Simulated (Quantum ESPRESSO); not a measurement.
# Density of states of 1T-TaSe₂ monolayer

1T-TaSe₂ monolayer, a = 3.361 Å in the plane. Computed with LDA in Quantum ESPRESSO (a plane-wave cutoff of 544 eV and 12 × 12 × 1 k-points). The curves are smoothed (Gaussian, σ = 0.18 eV). Zero is the Fermi level.

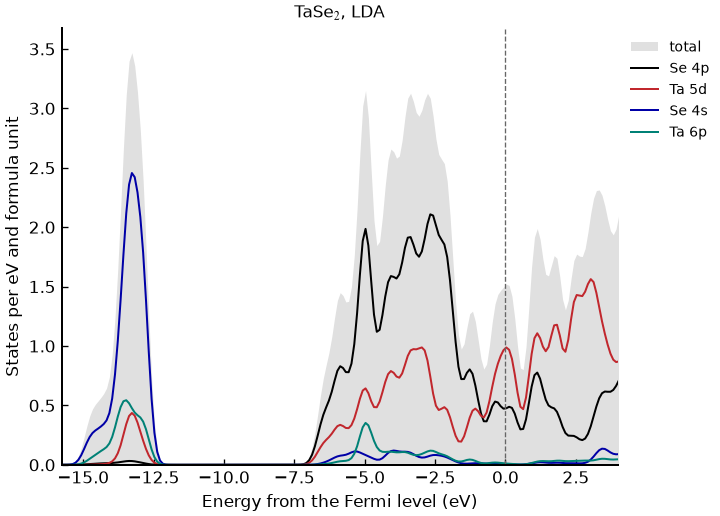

At the Fermi level lie 1.6 states per eV and formula unit, mostly Ta 5d (66 %) with Se 4p (31 %). The Fermi level lies at a peak of the curve, which within 1.5 eV falls to 0.81 below and 0.80 above. The highest peak of filled states in the plot, at about −13.3 eV, is mostly Se 4s (71 %) with Ta 6p (13 %) and Ta 5d (13 %). From the Fermi level filled states run without a break down to −6.9 eV; the lowest 1 eV of this range is a mix of Se 4p (57 %), Ta 5d (25 %) and Ta 6s (12 %).

The run has no spin–orbit coupling, which matters for Ta. The real material distorts into a charge-density wave below some temperature, which this small cell can't hold.

Measured cost of this study's runs, whether or not they are used above (TaSe2, 3 atoms, k-mesh 12×12×1, cutoff 544.2 eV), all on 4 MPI ranks of AMD EPYC 9R45 (Zen 5), shared host:

| program | run | level | wall time |
| --- | --- | --- | --- |
| Quantum ESPRESSO's pw.x | SCF | LDA, spin-polarised | 13 s |
| Quantum ESPRESSO's projwfc.x | projections | LDA | 1.3 s |

Each time is that of one step. Some steps read the files of earlier runs, which need not all be listed here.

[This study's Quantum ESPRESSO runs used version 7.5.]
